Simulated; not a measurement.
# LiPH₂ (triplet): PBE, r2SCAN, PBE0, B3LYP over a scan of the scale of all distances, 6-31G, part 2 of 3

Gaussian basis; 6-31G, all electrons in the functionals.

### 16 r2SCAN, 2.006

in.yaml

```yaml
crystal:
  periodic: [false, false, false]
  atoms:
    - {symbol: P, position_ang: [0.000000, 0.054796, 0.980846]}
    - {symbol: Li, position_ang: [0.000000, -0.002233, -5.170361]}
    - {symbol: H, position_ang: [0.000000, 1.011620, 3.684785]}
    - {symbol: H, position_ang: [0.000000, -2.680116, 1.778823]}
basis:
  gaussian: {orbitals: 6-31G}
magnetization: {spin_polarized: true, initial_magnetization: 2}
hamiltonian: {xc: {name: r2SCAN}}
```

Launch:

```bash
$ dft run in.yaml --threads 1 --pin off --events-out ev --progress --plain --max-ram 2393MiB
```

What it wrote (excerpt; [...] marks lines left out):

```text
Functional definition: r2SCAN
  name "r2SCAN"
  cite "Furness, Kaplan, Ning, Perdew & Sun, J. Phys. Chem. Lett. 11, 8208 (2020) doi:10.1021/acs.jpclett.0c02405"
  cite "Furness, Kaplan, Ning, Perdew & Sun, J. Phys. Chem. Lett. 11, 9248 (2020) doi:10.1021/acs.jpclett.0c03077"
  parent r2scan
[...]
333 factors; integrals over basis functions are off by at most 3.2e-4 eV
[...]
mean field -9516.08974602 eV, -349.7098479288 hartree, gradient 7.2e-6 eV, S^2 3.595935; 13 other end points of the search recorded, 0 dependent functions left out
reference -9516.08976867 eV, -349.7098487614 hartree; 11, 9 occupied and 15, 17 virtual orbitals, 333 factors
Total energy: -9516.08976867 eV, -349.7098487614 hartree
```

Run time: 8.5 s. Hardware: 1 thread of AMD EPYC 9B45, shared host.

From the report: ⟨S²⟩ of the determinant 3.596 (pure triplet: 2.00). The determinant of r2SCAN (⟨S²⟩ 3.60) is far from a pure spin state, so its energy mixes those of several spin states; that is harmless only where they are near-degenerate.

From 1.000: +520.4 kJ/mol.

### 17 r2SCAN, 2.423

in.yaml

```yaml
crystal:
  periodic: [false, false, false]
  atoms:
    - {symbol: P, position_ang: [0.000000, 0.066187, 1.184740]}
    - {symbol: Li, position_ang: [0.000000, -0.002697, -6.245156]}
    - {symbol: H, position_ang: [0.000000, 1.221912, 4.450765]}
    - {symbol: H, position_ang: [0.000000, -3.237249, 2.148598]}
basis:
  gaussian: {orbitals: 6-31G}
magnetization: {spin_polarized: true, initial_magnetization: 2}
hamiltonian: {xc: {name: r2SCAN}}
```

Same command.

What it wrote (excerpt; [...] marks lines left out):

```text
Functional definition: r2SCAN
  name "r2SCAN"
  cite "Furness, Kaplan, Ning, Perdew & Sun, J. Phys. Chem. Lett. 11, 8208 (2020) doi:10.1021/acs.jpclett.0c02405"
  cite "Furness, Kaplan, Ning, Perdew & Sun, J. Phys. Chem. Lett. 11, 9248 (2020) doi:10.1021/acs.jpclett.0c03077"
  parent r2scan
[...]
332 factors; integrals over basis functions are off by at most 2.2e-4 eV
[...]
mean field -9515.67423840 eV, -349.6945783056 hartree, gradient 4.2e-6 eV, S^2 3.916531; 11 other end points of the search recorded, 0 dependent functions left out
reference -9515.67426323 eV, -349.6945792181 hartree; 11, 9 occupied and 15, 17 virtual orbitals, 332 factors
Total energy: -9515.67426323 eV, -349.6945792181 hartree
```

Run time: 9 s. Hardware: 1 thread of AMD EPYC 9B45, shared host.

From the report: ⟨S²⟩ of the determinant 3.917 (pure triplet: 2.00). The determinant of r2SCAN (⟨S²⟩ 3.92) is far from a pure spin state, so its energy mixes those of several spin states; that is harmless only where they are near-degenerate.

From 1.000: +560.5 kJ/mol.

### 18 PBE0, 0.894

in.yaml

```yaml
crystal:
  periodic: [false, false, false]
  atoms:
    - {symbol: P, position_ang: [0.000000, 0.024421, 0.437127]}
    - {symbol: Li, position_ang: [0.000000, -0.000995, -2.304238]}
    - {symbol: H, position_ang: [0.000000, 0.450842, 1.642173]}
    - {symbol: H, position_ang: [0.000000, -1.194429, 0.792755]}
basis:
  gaussian: {orbitals: 6-31G}
magnetization: {spin_polarized: true, initial_magnetization: 2}
hamiltonian: {xc: {name: PBE0}}
output: {forces: true, orbitals: {seedname: orbitals}}
```

The command is unchanged.

What it wrote:

```text
Functional definition: PBE0
  name "PBE0"
  cite "Adamo & Barone, J. Chem. Phys. 110, 6158 (1999) doi:10.1063/1.478522"
  cite "Perdew, Burke & Ernzerhof, Phys. Rev. Lett. 77, 3865 (1996) doi:10.1103/PhysRevLett.77.3865"
  parent pbe
  parameter a = 0.25
  parameter kappa = 0.804
  parameter beta = 0.06672455060314922
  exchange = (1 - a)*pbe_x(kappa = kappa, mu = beta*pi^2/3) + a*exact_x
  correlation = pbe_c(beta = beta)
330 factors; integrals over basis functions are off by at most 1.8e-4 eV
mean field evaluation 1: about -9517.1709 eV, gradient 3.9e0 eV
mean field evaluation 2: about -9517.3133 eV, gradient 2.4e0 eV
mean field evaluation 4: about -9517.3581 eV, gradient 2.4e-1 eV
mean field evaluation 8: about -9517.4456 eV, gradient 3.7e-2 eV
mean field evaluation 16: about -9517.4457 eV, gradient 1.7e-4 eV
mean field -9517.44567531 eV, -349.7596774112 hartree, gradient 3.8e-5 eV, S^2 2.002122; 0 other end points of the search recorded, 0 dependent functions left out
the calculation of the forces begins
reference -9517.44570721 eV, -349.7596785836 hartree; 11, 9 occupied and 15, 17 virtual orbitals, 330 factors
Total energy: -9517.44570721 eV, -349.7596785836 hartree
Atom 0 at     0.000000     0.024421     0.437127 Å, force     0.000000     3.109397    -5.831271 eV/Å
Atom 1 at     0.000000    -0.000995    -2.304238 Å, force    -0.000000     0.053591    -0.067906 eV/Å
Atom 2 at     0.000000     0.450842     1.642173 Å, force    -0.000000     2.086140     4.673232 eV/Å
Atom 3 at     0.000000    -1.194429     0.792755 Å, force    -0.000000    -5.249128     1.225945 eV/Å
Dipole moment:     0.000000     0.081866     0.961170 e Å
```

Run time: 0.69 s. Hardware: 1 thread of AMD EPYC 9B45, shared host.

From the report: ⟨S²⟩ of the determinant 2.002 (pure triplet: 2.00).

### 19 PBE0, 1.000

in.yaml

```yaml
crystal:
  periodic: [false, false, false]
  atoms:
    - {symbol: P, position_ang: [0.000000, 0.027316, 0.488956]}
    - {symbol: Li, position_ang: [0.000000, -0.001113, -2.577448]}
    - {symbol: H, position_ang: [0.000000, 0.504297, 1.836882]}
    - {symbol: H, position_ang: [0.000000, -1.336050, 0.886751]}
basis:
  gaussian: {orbitals: 6-31G}
magnetization: {spin_polarized: true, initial_magnetization: 2}
hamiltonian: {xc: {name: PBE0}}
output: {forces: true, orbitals: {seedname: orbitals}}
```

Launched as before.

What it wrote:

```text
Functional definition: PBE0
  name "PBE0"
  cite "Adamo & Barone, J. Chem. Phys. 110, 6158 (1999) doi:10.1063/1.478522"
  cite "Perdew, Burke & Ernzerhof, Phys. Rev. Lett. 77, 3865 (1996) doi:10.1103/PhysRevLett.77.3865"
  parent pbe
  parameter a = 0.25
  parameter kappa = 0.804
  parameter beta = 0.06672455060314922
  exchange = (1 - a)*pbe_x(kappa = kappa, mu = beta*pi^2/3) + a*exact_x
  correlation = pbe_c(beta = beta)
330 factors; integrals over basis functions are off by at most 2.5e-4 eV
mean field evaluation 1: about -9517.9873 eV, gradient 3.7e0 eV
mean field evaluation 2: about -9518.1269 eV, gradient 2.7e0 eV
mean field evaluation 4: about -9518.1858 eV, gradient 2.8e-1 eV
mean field evaluation 8: about -9518.2473 eV, gradient 4.3e-2 eV
mean field evaluation 16: about -9518.2474 eV, gradient 1.0e-4 eV
mean field -9518.24738083 eV, -349.7891395458 hartree, gradient 2.1e-5 eV, S^2 2.002288; 0 other end points of the search recorded, 0 dependent functions left out
the calculation of the forces begins
reference -9518.24741258 eV, -349.7891407124 hartree; 11, 9 occupied and 15, 17 virtual orbitals, 330 factors
Total energy: -9518.24741258 eV, -349.7891407124 hartree
Atom 0 at     0.000000     0.027316     0.488956 Å, force     0.000000     0.324864    -0.663023 eV/Å
Atom 1 at     0.000000    -0.001113    -2.577448 Å, force     0.000000     0.017294     0.039645 eV/Å
Atom 2 at     0.000000     0.504297     1.836882 Å, force     0.000000     0.299309     0.514176 eV/Å
Atom 3 at     0.000000    -1.336050     0.886751 Å, force    -0.000000    -0.641468     0.109202 eV/Å
Dipole moment:     0.000000     0.037872     0.684610 e Å
```

Run time: 0.66 s. Hardware: 1 thread of AMD EPYC 9B45, shared host.

From the report: ⟨S²⟩ of the determinant 2.002 (pure triplet: 2.00).

### 20 PBE0, 1.136

in.yaml

```yaml
crystal:
  periodic: [false, false, false]
  atoms:
    - {symbol: P, position_ang: [0.000000, 0.031031, 0.555454]}
    - {symbol: Li, position_ang: [0.000000, -0.001264, -2.927981]}
    - {symbol: H, position_ang: [0.000000, 0.572881, 2.086698]}
    - {symbol: H, position_ang: [0.000000, -1.517753, 1.007349]}
basis:
  gaussian: {orbitals: 6-31G}
magnetization: {spin_polarized: true, initial_magnetization: 2}
hamiltonian: {xc: {name: PBE0}}
output: {orbitals: {seedname: orbitals}}
```

Same command.

What it wrote (excerpt; [...] marks lines left out):

```text
Functional definition: PBE0
  name "PBE0"
  cite "Adamo & Barone, J. Chem. Phys. 110, 6158 (1999) doi:10.1063/1.478522"
  cite "Perdew, Burke & Ernzerhof, Phys. Rev. Lett. 77, 3865 (1996) doi:10.1103/PhysRevLett.77.3865"
  parent pbe
[...]
330 factors; integrals over basis functions are off by at most 2.8e-4 eV
[...]
mean field -9517.88087840 eV, -349.7756708298 hartree, gradient 2.9e-5 eV, S^2 2.003054; 0 other end points of the search recorded, 0 dependent functions left out
reference -9517.88091052 eV, -349.7756720104 hartree; 11, 9 occupied and 15, 17 virtual orbitals, 330 factors
Total energy: -9517.88091052 eV, -349.7756720104 hartree
```

It took 0.51 s on 1 thread of AMD EPYC 9B45, shared host.

From the report: ⟨S²⟩ of the determinant 2.003 (pure triplet: 2.00).

From 1.000: +35.4 kJ/mol.

The fields below are evaluated on a grid from the run's orbitals.

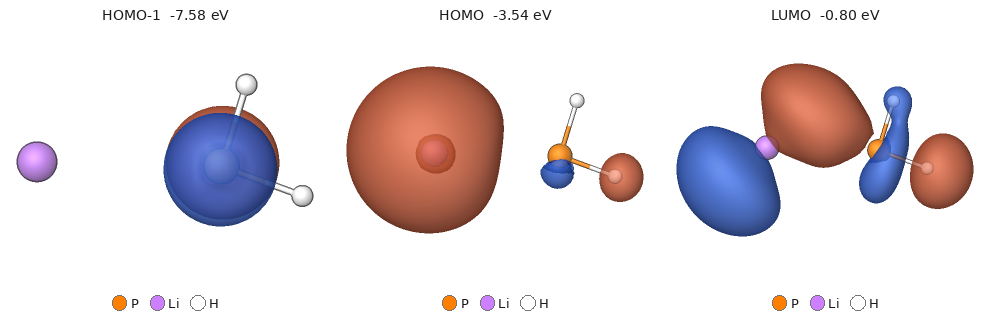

Frontier orbitals at PBE0/6-31G (alpha spin); each surface holds 70 % of the orbital's density, blue and red mark the sign.

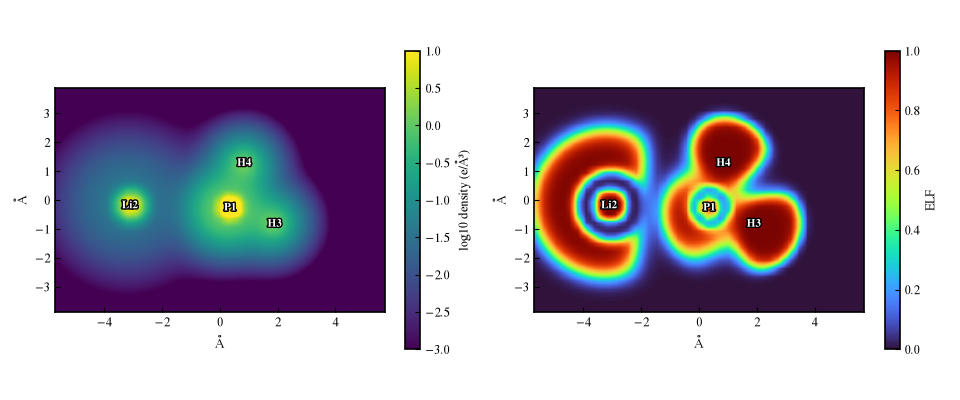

Density (left) and ELF (right) in a plane through or near 4 of the atoms.

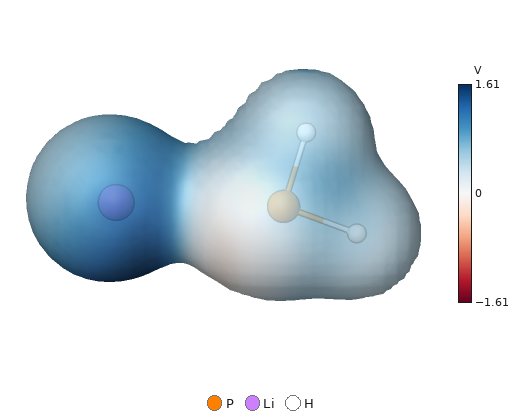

Electrostatic potential on the surface of density 0.002 e/bohr³; red is low, blue high. It runs from -0.09 V near P1 to 1.61 V near Li2.

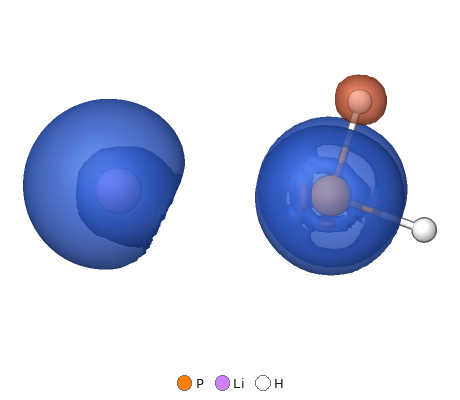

Spin density at ±0.02 e/Å³ (alpha excess blue, beta excess red).

### 21 PBE0, 1.320

in.yaml

```yaml
crystal:
  periodic: [false, false, false]
  atoms:
    - {symbol: P, position_ang: [0.000000, 0.036057, 0.645422]}
    - {symbol: Li, position_ang: [0.000000, -0.001469, -3.402231]}
    - {symbol: H, position_ang: [0.000000, 0.665672, 2.424684]}
    - {symbol: H, position_ang: [0.000000, -1.763586, 1.170511]}
basis:
  gaussian: {orbitals: 6-31G}
magnetization: {spin_polarized: true, initial_magnetization: 2}
hamiltonian: {xc: {name: PBE0}}
output: {orbitals: {seedname: orbitals}}
```

The command is unchanged.

What it wrote (excerpt; [...] marks lines left out):

```text
Functional definition: PBE0
  name "PBE0"
  cite "Adamo & Barone, J. Chem. Phys. 110, 6158 (1999) doi:10.1063/1.478522"
  cite "Perdew, Burke & Ernzerhof, Phys. Rev. Lett. 77, 3865 (1996) doi:10.1103/PhysRevLett.77.3865"
  parent pbe
[...]
330 factors; integrals over basis functions are off by at most 2.9e-4 eV
[...]
mean field -9516.46552146 eV, -349.7236574217 hartree, gradient 1.1e-5 eV, S^2 2.009614; 0 other end points of the search recorded, 0 dependent functions left out
reference -9516.46555448 eV, -349.7236586352 hartree; 11, 9 occupied and 15, 17 virtual orbitals, 330 factors
Total energy: -9516.46555448 eV, -349.7236586352 hartree
```

Wall time 0.51 s (1 thread of AMD EPYC 9B45, shared host).

From the report: ⟨S²⟩ of the determinant 2.010 (pure triplet: 2.00).

From 1.000: +171.9 kJ/mol.

### 22 PBE0, 1.500

in.yaml

```yaml
crystal:
  periodic: [false, false, false]
  atoms:
    - {symbol: P, position_ang: [0.000000, 0.040974, 0.733434]}
    - {symbol: Li, position_ang: [0.000000, -0.001669, -3.866172]}
    - {symbol: H, position_ang: [0.000000, 0.756446, 2.755323]}
    - {symbol: H, position_ang: [0.000000, -2.004075, 1.330127]}
basis:
  gaussian: {orbitals: 6-31G}
magnetization: {spin_polarized: true, initial_magnetization: 2}
hamiltonian: {xc: {name: PBE0}}
output: {orbitals: {seedname: orbitals}}
```

Same command.

What it wrote (excerpt; [...] marks lines left out):

```text
Functional definition: PBE0
  name "PBE0"
  cite "Adamo & Barone, J. Chem. Phys. 110, 6158 (1999) doi:10.1063/1.478522"
  cite "Perdew, Burke & Ernzerhof, Phys. Rev. Lett. 77, 3865 (1996) doi:10.1103/PhysRevLett.77.3865"
  parent pbe
[...]
330 factors; integrals over basis functions are off by at most 2.1e-4 eV
[...]
mean field -9514.87125076 eV, -349.6650690542 hartree, gradient 2.6e-5 eV, S^2 2.115251; 4 other end points of the search recorded, 0 dependent functions left out
reference -9514.87128525 eV, -349.6650703214 hartree; 11, 9 occupied and 15, 17 virtual orbitals, 330 factors
Total energy: -9514.87128525 eV, -349.6650703214 hartree
```

Run time: 0.75 s. Hardware: 1 thread of AMD EPYC 9B45, shared host.

From the report: ⟨S²⟩ of the determinant 2.115 (pure triplet: 2.00).

From 1.000: +325.7 kJ/mol.

### 23 PBE0, 1.732

in.yaml

```yaml
crystal:
  periodic: [false, false, false]
  atoms:
    - {symbol: P, position_ang: [0.000000, 0.047311, 0.846872]}
    - {symbol: Li, position_ang: [0.000000, -0.001928, -4.464140]}
    - {symbol: H, position_ang: [0.000000, 0.873443, 3.181480]}
    - {symbol: H, position_ang: [0.000000, -2.314038, 1.535853]}
basis:
  gaussian: {orbitals: 6-31G}
magnetization: {spin_polarized: true, initial_magnetization: 2}
hamiltonian: {xc: {name: PBE0}}
output: {orbitals: {seedname: orbitals}}
```

Launched as before.

What it wrote (excerpt; [...] marks lines left out):

```text
Functional definition: PBE0
  name "PBE0"
  cite "Adamo & Barone, J. Chem. Phys. 110, 6158 (1999) doi:10.1063/1.478522"
  cite "Perdew, Burke & Ernzerhof, Phys. Rev. Lett. 77, 3865 (1996) doi:10.1103/PhysRevLett.77.3865"
  parent pbe
[...]
330 factors; integrals over basis functions are off by at most 2.5e-4 eV
[...]
mean field -9513.44691284 eV, -349.6127256008 hartree, gradient 1.6e-5 eV, S^2 3.125377; 9 other end points of the search recorded, 0 dependent functions left out
reference -9513.44694942 eV, -349.6127269454 hartree; 11, 9 occupied and 15, 17 virtual orbitals, 330 factors
Total energy: -9513.44694942 eV, -349.6127269454 hartree
```

It took 2.9 s on 1 thread of AMD EPYC 9B45, shared host.

From the report: ⟨S²⟩ of the determinant 3.125 (pure triplet: 2.00). The determinant of PBE0 (⟨S²⟩ 3.13) is far from a pure spin state, so its energy mixes those of several spin states; that is harmless only where they are near-degenerate.

From 1.000: +463.2 kJ/mol.

Orbitals, density, ELF and potential are computed afterwards from the orbital file.

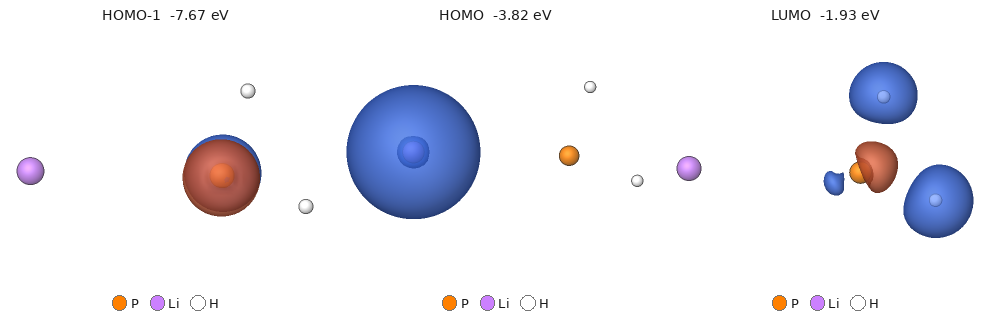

Frontier orbitals at PBE0/6-31G (alpha spin); each surface holds 70 % of the orbital's density, blue and red mark the sign.

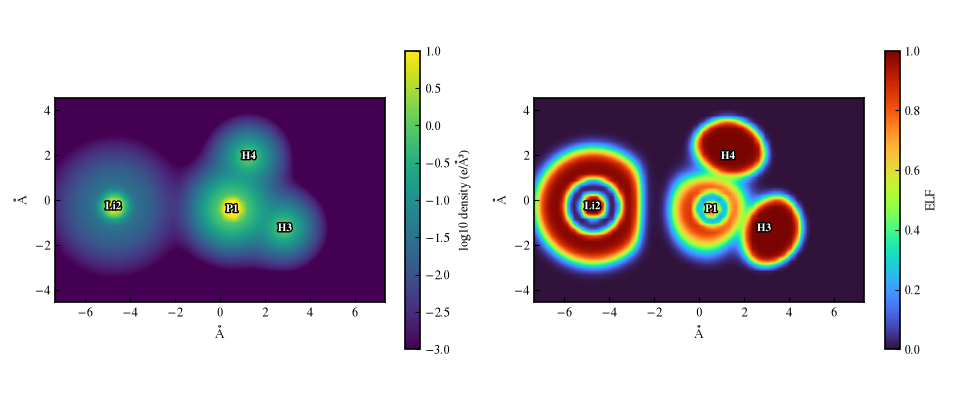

Density (left) and ELF (right) in a plane through or near 4 of the atoms.

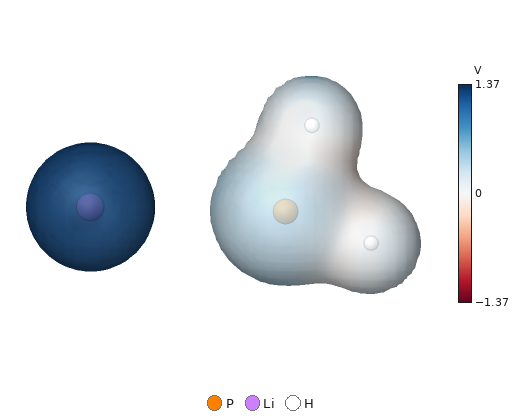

Electrostatic potential on the surface of density 0.002 e/bohr³; red is low, blue high. It runs from -0.09 to 1.37 V.

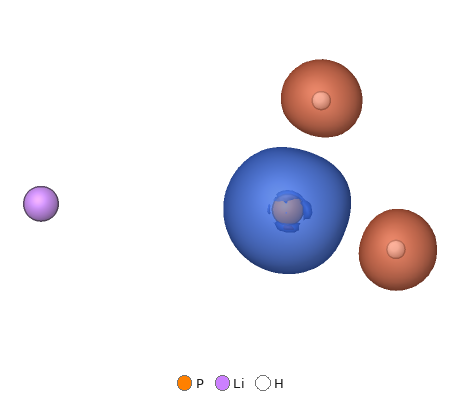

Spin density at ±0.06 e/Å³ (alpha excess blue, beta excess red).

### 24 PBE0, 2.006

in.yaml

```yaml
crystal:
  periodic: [false, false, false]
  atoms:
    - {symbol: P, position_ang: [0.000000, 0.054796, 0.980846]}
    - {symbol: Li, position_ang: [0.000000, -0.002233, -5.170361]}
    - {symbol: H, position_ang: [0.000000, 1.011620, 3.684785]}
    - {symbol: H, position_ang: [0.000000, -2.680116, 1.778823]}
basis:
  gaussian: {orbitals: 6-31G}
magnetization: {spin_polarized: true, initial_magnetization: 2}
hamiltonian: {xc: {name: PBE0}}
output: {orbitals: {seedname: orbitals}}
```

Launched as before.

What it wrote (excerpt; [...] marks lines left out):

```text
Functional definition: PBE0
  name "PBE0"
  cite "Adamo & Barone, J. Chem. Phys. 110, 6158 (1999) doi:10.1063/1.478522"
  cite "Perdew, Burke & Ernzerhof, Phys. Rev. Lett. 77, 3865 (1996) doi:10.1103/PhysRevLett.77.3865"
  parent pbe
[...]
333 factors; integrals over basis functions are off by at most 3.2e-4 eV
[...]
mean field -9512.78592899 eV, -349.5884348925 hartree, gradient 4.4e-6 eV, S^2 3.714031; 9 other end points of the search recorded, 0 dependent functions left out
reference -9512.78596993 eV, -349.5884363968 hartree; 11, 9 occupied and 15, 17 virtual orbitals, 333 factors
Total energy: -9512.78596993 eV, -349.5884363968 hartree
```

Wall time 3.5 s (1 thread of AMD EPYC 9B45, shared host).

From the report: ⟨S²⟩ of the determinant 3.714 (pure triplet: 2.00). The determinant of PBE0 (⟨S²⟩ 3.71) is far from a pure spin state, so its energy mixes those of several spin states; that is harmless only where they are near-degenerate.

From 1.000: +526.9 kJ/mol.

Orbitals, density, ELF and potential are computed afterwards from the orbital file.

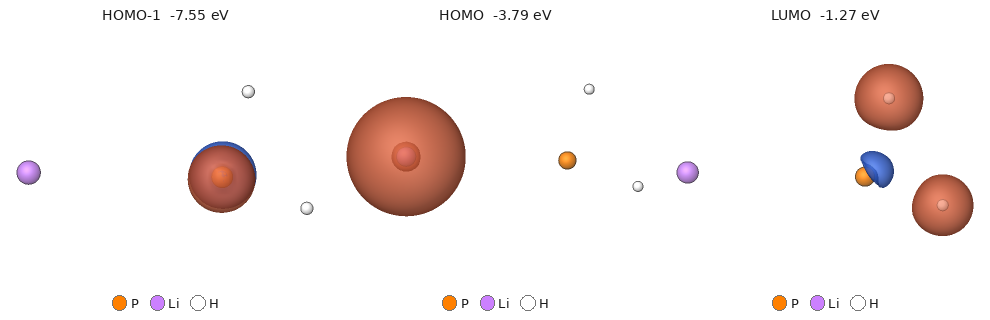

PBE0/6-31G orbitals (alpha spin) near the gap, drawn at the value that encloses 70 % of each; the two colours are the two signs.

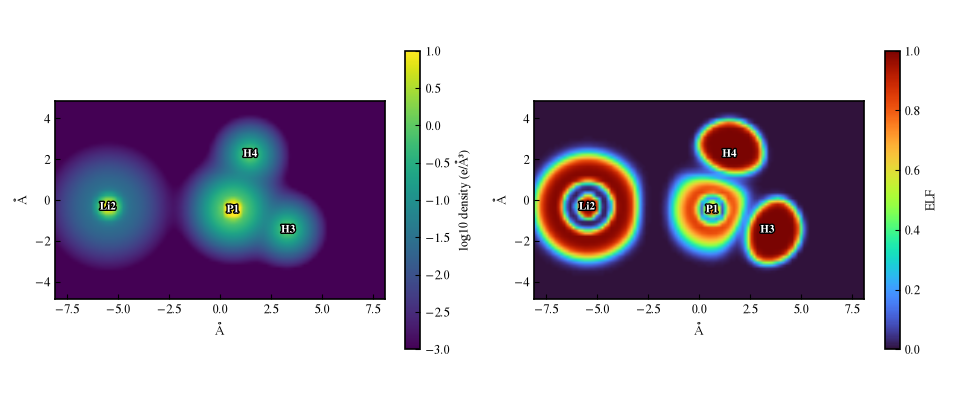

Density (left) and ELF (right) in a plane through or near 4 of the atoms.

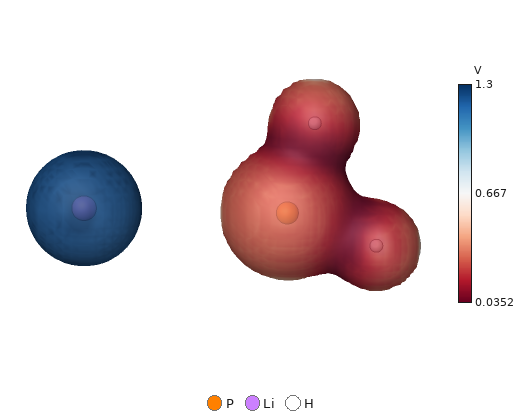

The potential that a unit positive charge feels on the 0.002 e/bohr³ surface, from 0.04 to 1.30 V.

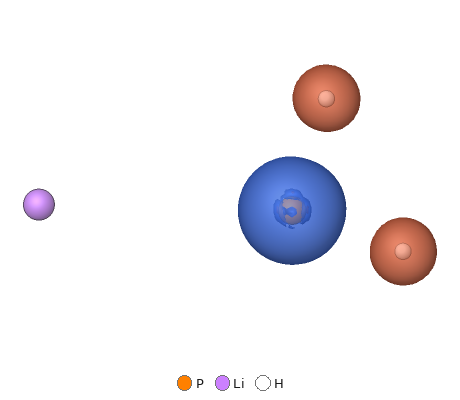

Spin density at ±0.09 e/Å³ (alpha excess blue, beta excess red).

(Continued in part 3 of 3.)
